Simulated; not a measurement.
# Relaxation around C on the F site in LiF

C on the F site in LiF, a crystal with space group Fm3̄m: neutral, in a supercell of 54 atoms whose total spin moment was set to 3 μB. The atoms were relaxed with PBEsol.

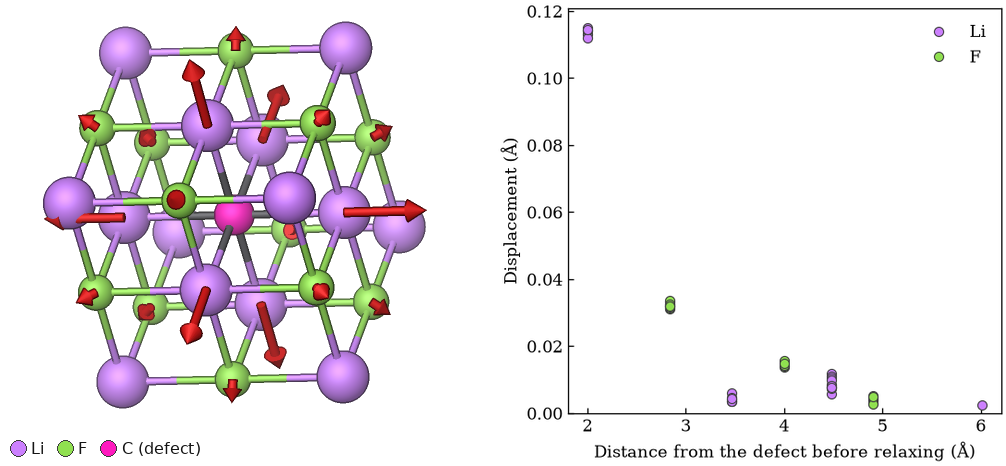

Left: the surroundings of the defect before relaxing, with arrows 13 times as long as the displacements. Right: how far each other atom moves.

The nearest neighbours of the C atom are six Li. Their distance from it grows from 2.00 to 2.12 Å on average. The largest displacement of another atom is 0.12 Å; beyond 4.2 Å, half the shortest distance between a defect and its periodic image, no atom moves by more than 0.02 Å.

Run time: 18 s on 4 threads of Intel Xeon 6975P-C (Granite Rapids), shared host (relaxation of atoms, PBEsol, spin-polarised, Li27CF26, 54 atoms, k-mesh 1×1×1, cutoff 420 eV).
